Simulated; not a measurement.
# Magnetic state of NiSn from several starts

Does NiSn prefer parallel or opposed moments?

Main program and level: unnamed code; PBEsol; plane-wave spin-polarised DFT, collinear, PAW, self-consistent single point; PAW set soft_1.

## (1) Set-up

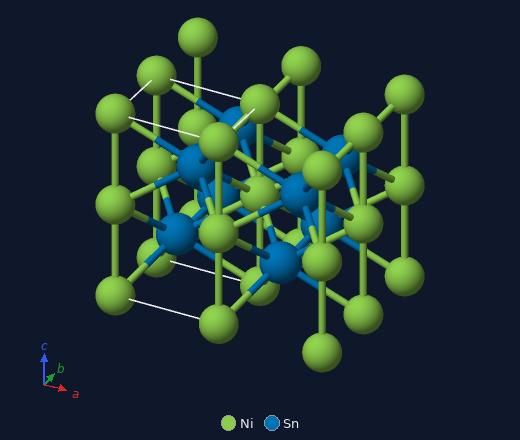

The starting structure, seen slightly off an axis (nickel green, tin blue). 2×2×1 cells are drawn. Some periodic images of atoms are drawn too.

## (2) Run 1 (ferro ++)

The first start has every moment pointing the same way.

input.yaml

```yaml
crystal:
  lattice:
    - [4.048, 0.0, 0.0]
    - [-2.024, 3.5056708345, 0.0]
    - [0.0, 0.0, 5.123]
  atoms:
    - { symbol: Ni, position: [0.0, 0.0, 0.0], spin: 1.0 }
    - { symbol: Ni, position: [0.0, 0.0, 0.5], spin: 1.0 }
    - { symbol: Sn, position: [0.3333333333, 0.6666666667, 0.25] }
    - { symbol: Sn, position: [0.6666666667, 0.3333333333, 0.75] }
magnetization:
  spin_polarized: true
kpoints:
  mp_grid: { grid: [12, 12, 8] }
hamiltonian:
  xc: pbesol
  pseudopotentials: { kind: paw, paw: { folder: soft_1 }, xc_functional: pbe }
scf:
  occupations: { method: fermi_dirac, width: 0.1 }
  lower_state_search: "off"
checkpoint:
  write: ground.run
  compress: false
  write_wavefunctions: false
  write_every: 100000
```

Run with:

```bash
$ dft run input.yaml --threads 4 --pin off --max-ram 8192MiB --backend cpu --events-out ev --progress --plain --runs-dir out
```

Numbers of over 12 decimals in the logs are rounded to 6 here.

The log of the run:

```text
Engine: dft, aarch64-unknown-linux-gnu
Pseudopotentials: kind: paw
Pseudopotential: Ni, paw, valence charge 18, recommended cutoff 420 eV (normal), soft_1/Ni.paw
Pseudopotential: Sn, paw, valence charge 14, recommended cutoff 420 eV (normal), soft_1/Sn.paw
Functional definition: PBEsol
  exchange = pbesol_x
  correlation = pbesol_c
Crystal: 4 atoms, lattice volume = 72.700 Å³
Basis set: ecut = 420 eV, 1409 PW (Γ)
Bands: 40, of which v1, the nominal top of the filled ones, is band 32 counted from 1 (31 counted from 0)
Symmetry: 24 space group operations
Space group: P63/mmc (ITA 194), of the structure as read, at distance tolerance 4.2e-5 Å
Magnetic group: BNS 194.263 (UNI 1493), of the structure as read, at distance tolerance 4.2e-5 Å
k-points: 95 of 1152
Non-local potential: Ni, projectors of the file, l = 0: 3, l = 1: 2, l = 2: 3, l = 3: 1
Non-local potential: Sn, projectors of the file, l = 0: 2, l = 1: 2, l = 2: 2, l = 3: 1
PAW form: soft (Blöchl's): semilocal exchange-correlation on the pseudo side does not see the compensation charge
PAW frozen core: Ni, regenerated for the run's functional, and the local potential with it (the file was generated under x = pbe(κ = 0.804, μ = 0.219515), c = pbe(β = 0.066725))
PAW frozen core: Sn, regenerated for the run's functional, and the local potential with it (the file was generated under x = pbe(κ = 0.804, μ = 0.219515), c = pbe(β = 0.066725))
PAW one-centre angular grid: Ni, 590 points (default); XC on 64 Gauss nodes
PAW one-centre angular grid: Sn, 590 points (default); XC on 64 Gauss nodes
Initial density: superposition of atomic densities (chi_scale 0.1, normalization cell)
Starting moments: Σ|m| = 2 μB on 2 of 4 sites
Initial wavefunctions: pseudopotential atomic-orbital guess
Functional: x = pbesol(κ = 0.804, μ = 0.123457), c = pbesol(β = 0.046)
SCF iter   1: F=—  HF=-23513.250240 eV  |F-HF|=—  |Δ(HF+E_count)|=         —  Δρ=1.42e-1 (↑2.43e-2 ↓1.42e-1)  dr2=1.90e1  dr2_m=2.66e0  M=0.277 μB ∫|m|=0.362 μB  β_m=0.30  ethr=3.10e-3  ⟨swp⟩=6.7  Hψ=30739  notcnv=0  defer=44
preconditioner: auto → Kerker (q_TF=auto, 2.671 Å⁻¹)  [metal: Δε(μ)=0.010 eV  Ē_g=15.215 eV  σ=0.100 eV  W_gap=0.03  n_scr=22 (ndim 8)  ℏωp=30.2 eV  f_vac=0.000  D(μ)=1.81/eV (n_scr^D=8)]
spin=Collinear: Kerker preconditioning applied to the charge; magnetization (m = ρ↑ − ρ↓) channel mixes plain (no charge-response kernel on spin).
SCF iter   2: F=—  HF=-23511.463491 eV  |F-HF|=—  |Δ(HF+E_count)|=    1.79e0  Δρ=6.82e-2 (↑6.82e-2 ↓2.35e-2)  dr2=1.94e0  dr2_m=8.81e-1  M=0.423 μB ∫|m|=0.562 μB  β_m=0.30  ethr=3.10e-3  ⟨swp⟩=3.0  Hψ=17450  notcnv=0  defer=331
SCF iter   3: F=—  HF=-23511.102432 eV  |F-HF|=—  |Δ(HF+E_count)|=   3.61e-1  Δρ=4.32e-2 (↑2.56e-2 ↓4.32e-2)  dr2=1.88e0  dr2_m=6.56e-1  M=0.309 μB ∫|m|=0.419 μB  β_m=0.30  ethr=3.03e-3  ⟨swp⟩=2.1  Hψ=12365  notcnv=0  defer=310
SCF iter   4: F=—  HF=-23510.835697 eV  |F-HF|=—  |Δ(HF+E_count)|=   2.67e-1  Δρ=5.09e-2 (↑5.09e-2 ↓1.29e-2)  dr2=2.27e0  dr2_m=2.62e-1  M=0.351 μB ∫|m|=0.485 μB  β_m=0.30  ethr=2.94e-3  ⟨swp⟩=3.1  Hψ=12333  notcnv=0  defer=309
SCF iter   5: F=—  HF=-23510.673548 eV  |F-HF|=—  |Δ(HF+E_count)|=   1.62e-1  Δρ=2.48e-2 (↑2.48e-2 ↓1.36e-2)  dr2=8.24e-2  dr2_m=2.40e-1  M=0.245 μB ∫|m|=0.364 μB  β_m=0.30  ethr=2.94e-3  ⟨swp⟩=2.1  Hψ=10232  notcnv=0  defer=281
SCF iter   6: F=—  HF=-23510.678597 eV  |F-HF|=—  |Δ(HF+E_count)|=   5.05e-3  Δρ=1.94e-2 (↑1.94e-2 ↓1.21e-2)  dr2=5.50e-2  dr2_m=1.63e-1  M=0.202 μB ∫|m|=0.311 μB  β_m=0.30  ethr=1.29e-4  ⟨swp⟩=2.8  Hψ=13787  notcnv=0  defer=281
SCF iter   7: F=—  HF=-23510.680051 eV  |F-HF|=—  |Δ(HF+E_count)|=   1.45e-3  Δρ=1.64e-2 (↑1.04e-2 ↓1.64e-2)  dr2=1.54e-2  dr2_m=1.19e-1  M=0.158 μB ∫|m|=0.252 μB  β_m=0.30  ethr=8.59e-5  ⟨swp⟩=1.6  Hψ=8425  notcnv=0  defer=281
Mixer restart at iter 7: flushing history
spin-set hold released at iteration 7 (site moments contracting): the magnetisation degrees of freedom join the quasi-Newton model from the next iteration; the mixer history was flushed
SCF iter   8: F=—  HF=-23510.689865 eV  |F-HF|=—  |Δ(HF+E_count)|=   9.81e-3  Δρ=1.22e-2 (↑9.83e-3 ↓1.22e-2)  dr2=2.65e-3  dr2_m=8.09e-2  M=0.130 μB ∫|m|=0.214 μB  β_m=0.61  ethr=2.41e-5  ⟨swp⟩=1.5  Hψ=9037  notcnv=0  defer=280
SCF iter   9: F=—  HF=-23510.730022 eV  |F-HF|=—  |Δ(HF+E_count)|=   4.02e-2  Δρ=1.38e-2 (↑7.37e-3 ↓1.38e-2)  dr2=2.14e-1  dr2_m=7.00e-3  M=0.033 μB ∫|m|=0.069 μB  β_m=0.46  ethr=4.14e-6  ⟨swp⟩=2.5  Hψ=15780  notcnv=0  defer=283
SCF iter  10: F=—  HF=-23510.705834 eV  |F-HF|=—  |Δ(HF+E_count)|=   2.42e-2  Δρ=2.14e-3 (↑2.14e-3 ↓1.09e-3)  dr2=3.43e-3  dr2_m=2.50e-4  M=0.003 μB ∫|m|=0.023 μB  β_m=0.68  ethr=4.14e-6  ⟨swp⟩=2.4  Hψ=16425  notcnv=0  defer=302
SCF iter  11: F=—  HF=-23510.707413 eV  |F-HF|=—  |Δ(HF+E_count)|=   1.58e-3  Δρ=2.31e-3 (↑2.31e-3 ↓1.79e-3)  dr2=7.65e-3  dr2_m=5.27e-5  M=0.001 μB ∫|m|=0.010 μB  β_m=0.84  ethr=4.14e-6  ⟨swp⟩=3.0  Hψ=14130  notcnv=0  defer=302
SCF iter  12: F=—  HF=-23510.707214 eV  |F-HF|=—  |Δ(HF+E_count)|=   1.99e-4  Δρ=1.06e-3 (↑1.06e-3 ↓9.10e-4)  dr2=1.97e-3  dr2_m=3.69e-6  M=0.001 μB ∫|m|=0.002 μB  β_m=0.78  ethr=4.14e-6  ⟨swp⟩=1.3  Hψ=7673  notcnv=0  defer=302
SCF iter  13: F=—  HF=-23510.706996 eV  |F-HF|=—  |Δ(HF+E_count)|=   2.18e-4  Δρ=7.06e-5 (↑5.49e-5 ↓7.06e-5)  dr2=6.51e-6  dr2_m=1.20e-7  M=-0.000 μB ∫|m|=0.001 μB  β_m=0.83  ethr=3.07e-6  ⟨swp⟩=2.0  Hψ=8049  notcnv=0  defer=302
SCF iter  14: F=—  HF=-23510.707014 eV  |F-HF|=—  |Δ(HF+E_count)|=   1.81e-5  Δρ=3.81e-5 (↑2.77e-5 ↓3.81e-5)  dr2=2.49e-6  dr2_m=4.85e-8  M=-0.000 μB ∫|m|=0.000 μB  β_m=0.92  ethr=1.02e-8  ⟨swp⟩=2.0  Hψ=9755  notcnv=0  defer=302
iter 15 did not close the SCF: its close was put off for a magnetic moment that had not settled (scf_convergence_deferred on its scf_iter line)
SCF iter  15: F=-23510.707014 eV  HF=-23510.707014 eV  |F-HF|=2.32e-8  |Δ(HF+E_count)|=   1.20e-7  Δρ=3.71e-6 (↑3.31e-6 ↓3.71e-6)  dr2=4.47e-8  dr2_m=1.18e-10  M=0.000 μB ∫|m|=0.000 μB  β_m=0.96  ethr=1.56e-10  ⟨swp⟩=2.0  Hψ=21681  notcnv=0
iter 16 did not close the SCF: its close was put off for a magnetic moment that had not settled (scf_convergence_deferred on its scf_iter line)
SCF iter  16: F=-23510.707014 eV  HF=-23510.707014 eV  |F-HF|=4.07e-10  |Δ(HF+E_count)|=   2.86e-9  Δρ=1.18e-6 (↑1.18e-6 ↓1.02e-6)  dr2=2.51e-9  dr2_m=3.30e-10  M=-0.000 μB ∫|m|=0.000 μB  β_m=0.98  ethr=6.99e-11  ⟨swp⟩=1.1  Hψ=19886  notcnv=0
SCF iter  17: F=-23510.707014 eV  HF=-23510.707014 eV  |F-HF|=2.47e-10  |Δ(HF+E_count)|=  8.73e-11  Δρ=6.64e-7 (↑2.94e-7 ↓6.64e-7)  dr2=4.18e-10  dr2_m=4.30e-11  M=-0.000 μB ∫|m|=0.000 μB  ethr=3.92e-12  ⟨swp⟩=1.1  Hψ=22360  notcnv=0
WARN: the starting moments were not kept: the SCF closed with an absolute magnetisation of 9.8e-6 μB, where they sum to 2 μB in size (2 sites). That is at most 0.1 of that sum. Measured as dr2_m measures the in/out step, that magnetisation stands 5.1e-11 eV from none, at or under the dr2_threshold of 1.0e-7 eV: it is no larger than a step whose dr2_m would equal this threshold. The system may hold no moment; this SCF [...]
SCF 1 converged in 17 iterations: F = -23510.707014 eV  dr2 = 4.18e-10
  greatest PAW one-centre occupation: 1.001 electrons in one spin orbital (limit 2), on the Ni atom at site 1 (counted from 0), in its partial waves of l = 1
SCF converged after 17 iterations
Magnetization: -0.0000 μB (32.0000 up, 32.0000 down)
Absolute magnetization: 0.0000 μB (∫|ρ↑−ρ↓|, with the PAW one-centre terms)
Spin contamination: 0.0000 ħ² per cell (⟨S²⟩ above its minimum at these occupations)
Per-site moments (μB) at R_I (Å): [(-2.167499124271044e-6, 1.05661875), (-2.167499124277059e-6, 1.05661875), (3.08334336647852e-7, 1.099328), (3.0833433659328476e-7, 1.099328)]
Free energy (F): -23510.707014 eV
Harris-Foulkes:  -23510.707014 eV  (|F-HF|=2.47e-10)
Internal energy: -23510.635935 eV  (E = F + TS)
E sigma→0 (E₀):  -23510.671474 eV
Entropy (-TS):   -0.071079 eV (-17.770 meV/atom)
Fermi energy:    13.112057 eV
--- Per-component energies (eV) ---
  E_band       = -828.994742
  E_kinetic    = 1019.164280
  E_local      = -9178.716588  (includes V_loc(G=0)·N_el)
  E_nonlocal   = 64.998050
  E_hartree    = 4784.273633
  E_xc         = -473.102892
  E_vxc        = -450.885940  (∫ρ·V_xc dr)
  E_paw        = -11842.159345  (= ΣΔE_a)
  E_vpaw       = -1852.105580  (= ΣTr[D̂ρ^β])
  E_aug_tail   = 0.002365  (compensation charges beyond the density's cutoff)
  E_ewald      = -7886.059696
  E_core_change = 0.964258  (= ΣΔE_core)
  E_smearing   = -0.071079  (= −TS)
  E_closure    = -0.000000  (closes the sum)
  Σ components = -23510.707014   (vs F -23510.707014, Δ=0.00e0)
```

Elapsed: 10 s, on 4 threads of Arm Neoverse V2, shared host; peak memory 0.62 GiB; 40 s of CPU time.

The site moment vanishes on all atoms.

The run ends non-magnetic by the rule used here (no moment over 0.15 μB; the largest is 0.000).

## (3) Start 2: antiferro +−

Now an order with opposed moments, at the same cutoff and smearing.

input.yaml: that of step 2 with these lines changed.

```diff
@@ -7,3 +7,3 @@
     - { symbol: Ni, position: [0.0, 0.0, 0.0], spin: 1.0 }
-    - { symbol: Ni, position: [0.0, 0.0, 0.5], spin: 1.0 }
+    - { symbol: Ni, position: [0.0, 0.0, 0.5], spin: -1.0 }
     - { symbol: Sn, position: [0.3333333333, 0.6666666667, 0.25] }
```

The log of the run:

```text
[...]
Crystal: 4 atoms, lattice volume = 72.700 Å³
Basis set: ecut = 420 eV, 1409 PW (Γ)
Bands: 40, of which v1, the nominal top of the filled ones, is band 32 counted from 1 (31 counted from 0)
Symmetry: 12 space group operations
[...]
k-points: 131 of 1152
[...]
Starting moments: Σ|m| = 2 μB on 2 of 4 sites
Starting magnetic order: altermagnet, g-wave, bulk spin-momentum locking; spin-degenerate planes through Γ normal to [0 0 1], [1 -1 0], [1 2 0], [2 1 0] of the run's lattice
[...]
SCF iter   1: F=—  HF=-23513.254026 eV  |F-HF|=—  |Δ(HF+E_count)|=         —  Δρ=1.03e-1 (↑1.03e-1 ↓1.03e-1)  dr2=1.91e1  dr2_m=2.68e0  M=0.000 μB ∫|m|=0.343 μB  β_m=0.30  ethr=3.10e-3  ⟨swp⟩=6.3  Hψ=42018  notcnv=0  defer=144
[...]
SCF iter  19: F=-23510.707014 eV  HF=-23510.707014 eV  |F-HF|=8.43e-9  |Δ(HF+E_count)|=  6.48e-10  Δρ=2.03e-6 (↑1.85e-6 ↓2.03e-6)  dr2=8.59e-9  dr2_m=9.97e-12  M=0.000 μB ∫|m|=0.000 μB  ethr=4.92e-12  ⟨swp⟩=1.1  Hψ=25007  notcnv=0
[...]
SCF 1 converged in 19 iterations: F = -23510.707014 eV  dr2 = 8.59e-9
[...]
SCF converged after 19 iterations
Magnetization: 0.0000 μB (32.0000 up, 32.0000 down)
Absolute magnetization: 0.0000 μB (∫|ρ↑−ρ↓|, with the PAW one-centre terms)
[...]
Per-site moments (μB) at R_I (Å): [(-5.770477696723067e-7, 1.05661875), (8.561049085574681e-7, 1.05661875), (-1.1785510790660166e-8, 1.099328), (-1.1785510815806265e-8, 1.099328)]
Free energy (F): -23510.707014 eV
[...]
Internal energy: -23510.635935 eV  (E = F + TS)
E sigma→0 (E₀):  -23510.671474 eV
Entropy (-TS):   -0.071079 eV (-17.770 meV/atom)
Fermi energy:    13.112059 eV
[...]
```

Elapsed: 15 s, on 4 threads; peak memory 0.73 GiB.

The site moment vanishes on all atoms.

The run ends non-magnetic by the rule used here (no moment over 0.15 μB; the largest is 0.000).

## (4) Summary of results

| Item | Value |
| --- | --- |
| lowest state found | non-magnetic |
| starts that kept a moment | 0 of 2 |

None of the 2 starts keeps a moment, so these runs find no magnetism at this level; orders in larger cells may still exist. The runs' energies spread over under 0.001 meV an atom.

**Limits.** Only free energies at a smearing of 0.1 eV are compared; with states at the Fermi level the differences shift at zero width. Only 1 distinct collinear end states were compared; further patterns, canted and longer-period orders are not in the ranking. The cell is a database entry; whether it is the phase that this substance takes at low temperature was not checked, so the results belong to this structure alone. The program's own search for lower states was off in the run that this rests on.

[Logs and program files are shortened in this print: banners, set-up blocks, solver, clock and traceback lines can be left out without a mark of their own.]

[Logs are printed without paths, hosts, clocks, repeated set-up lines and the standing remarks that a program may print on its own settings, such as how far it seeks lower states.]

[Hosts, paths, dates, database ids (printed as entryN), source tags and the programs' standing remarks are cut or masked in the printed files.]

[Where a cell is said to come from a database of computed structures, the database is the Materials Project.]
